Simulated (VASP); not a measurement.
# Electronic density of states of MgS

Niningerite (MgS), cubic, space group Fm3̄m (No. 225), a = 5.178 Å. Calculated in VASP with the PBEsol functional (11 × 11 × 11 k-points). The cell was relaxed with PBEsol. Zero is the top of the valence band.

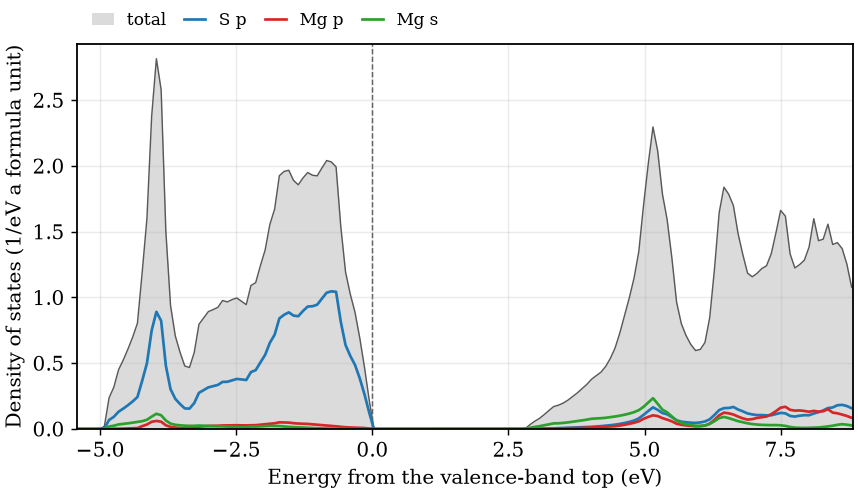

On the mesh of the run the filled and the empty states are 2.82 eV apart. A run along a band path gives 2.73 eV. The filled states reach without a break from zero down to about −4.9 eV and hold 6 electrons a formula unit; taken together they are mainly S p (about 40 %). The run's other 2 electrons a formula unit lie deeper. Gaps from PBEsol tend to fall short of measured ones. Shares are parts of the total, and like the curves by orbital they count only what lies inside spheres round the atoms.

Measured cost: 8.4 s on 2 MPI ranks of Intel Xeon Platinum 8375C at 2.90GHz (Ice Lake), shared host (VASP, SCF and DOS, PBEsol, MgS, 2 atoms, k-mesh 11×11×11, cutoff 400 eV).
